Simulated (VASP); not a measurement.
# La5Ge3: pressure against volume scale, fitted and tested on a withheld row

System: La5Ge3, 10 La and 6 Ge in the cell, space group P6_3/mcm. From the study “La5Ge3: structure and properties in VASP”.

Method: PBEsol; plane waves and PAW (La, Ge_d) (VASP 6.6.1). Settings shared by all rows: PAW datasets (La, Ge_d), PAW release PBE 64, 3×3×4 k-mesh, ENCUT 410 eV, ISMEAR 1, SIGMA 0.2 eV. Spin-orbit coupling is left out, and with elements this heavy it would split and shift bands near the Fermi level. The k-sampling is coarse for a metal, so the Fermi level, pressures and the shape of the cell carry errors. No search among competing phases was made, and a listed structure need not be the one stable at ambient conditions. All values are for a static lattice at zero temperature.

Computed values, one withheld:

```csv
volume scale,pressure (GPa)
0.94,3.940
0.96,2.517
0.98,1.216
1,0.019
1.02,?
1.04,-2.069
1.06,-2.983
```

Q: What pressure should the row at volume scale = 1.02 hold? Fit a suitable law to the other rows.

**Law.** The bulk modulus is B = −dP/d ln V, and it changes with volume, so the pressure is fitted as a parabola in u = ln(V/1). In symbols, P = c0 + c1 u + c2 u², with pressure in GPa.

**Fit.** Least squares on 6 rows gives c0 = 0.019581, c1 = -57.2268 and c2 = 98.5868.

| volume scale | u | computed | fit | computed − fit |
| --- | --- | --- | --- | --- |
| 0.94 | -0.061875 | 3.940 | 3.9380 | 0.0020 |
| 0.96 | -0.040822 | 2.517 | 2.5200 | -0.0030 |
| 0.98 | -0.020203 | 1.216 | 1.2160 | 0.0000 |
| 1 | 0 | 0.019 | 0.0196 | -0.0006 |
| 1.04 | 0.039221 | -2.069 | -2.0732 | 0.0042 |
| 1.06 | 0.058269 | -2.983 | -2.9802 | -0.0028 |

At V = 1, where u = 0, the slope gives B = −dP/d ln V = 57.2 GPa. The fit crosses zero pressure at u = 3.4e-4, V = 1.

Shape and fractional positions are held, so this modulus can lie above that of a cell free to relax.

**Prediction.** At volume scale = 1.02, u = 0.019803, so the law predicts -1.0750 GPa. The computed value is -1.069 GPa, 0.0060 above the prediction (0.6 % of it). The row lies between fitted rows, so this is an interpolation. The miss is 2.4 times the rms residual of the fit, 0.0026.

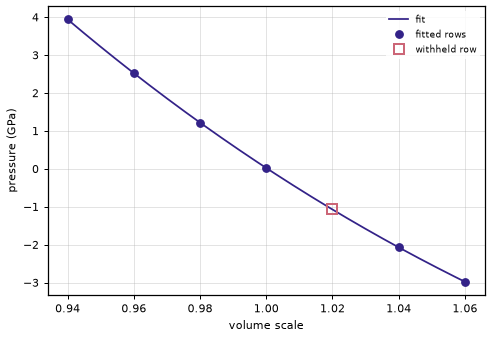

The rows, the fitted law and the withheld row.

Wall times in the study that this comes from, which may hold more runs than are used here (VASP, SCF, PBEsol, La5Ge3, 16 atoms, k-mesh 3×3×4, cutoff 410 eV): 7 runs, 4.8 to 5.3 min each, on 8 MPI ranks of AMD EPYC 7R43 (Zen 3), shared host.

[Lines on the potential files, build, host, timing and source positions are cut from VASP's logs without a mark.]

[Logs are printed without paths, hosts, clocks, repeated set-up lines and the standing remarks that a program may print on its own settings, such as how far it seeks lower states.]

[Hosts, paths, dates, database ids (printed as entryN), source tags and the programs' standing remarks are cut or masked in the printed files.]

[A measured line is paired with the nearest computed mode of its activity, which favours agreement.]

[In band tables of VASP the shares of atoms and orbitals are scaled to a sum of 1 inside the atoms' spheres.]
